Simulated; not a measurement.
# How Cu expands on heating

Copper (Cu), cubic, space group Fm3̄m (No. 225); a = 3.519 Å. Computed with LDA phonons in the quasi-harmonic approximation.

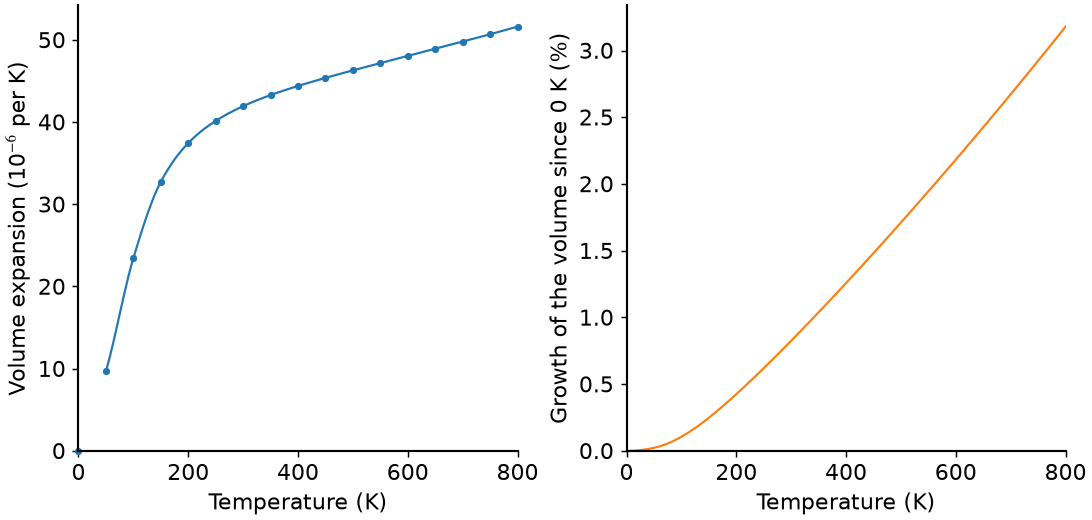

At 300 K the volume grows by 41.9 × 10⁻⁶ per kelvin, which is 14.0 × 10⁻⁶ for a length. From 0 to 800 K the volume grows by 3.18 % in all. The quasi-harmonic approximation behind this lets the phonons depend on the volume and on nothing else, which fails near melting.

Wall times in the study that this comes from, which may hold more runs than are used here (unnamed code, LDA, Cu, 1 atom), all on 8 threads of Arm Neoverse V2, shared host:

| run | k-mesh | cutoff | q-mesh | wall time |
| --- | --- | --- | --- | --- |
| SCF | 8×8×8 | 420 eV | – | 0.23 s |
| cell relaxation | 10×10×10 | 420 eV | – | 0.83 s |
| cell relaxation | 20×20×20 | 420 eV | – | 1.3 s |
| cell relaxation | 24×24×24 | 420 eV | – | 1.7 s |
| DFPT phonons and thermal expansion | 24×24×24 | 487.2 eV | 3×3×3 | 7.1 min |
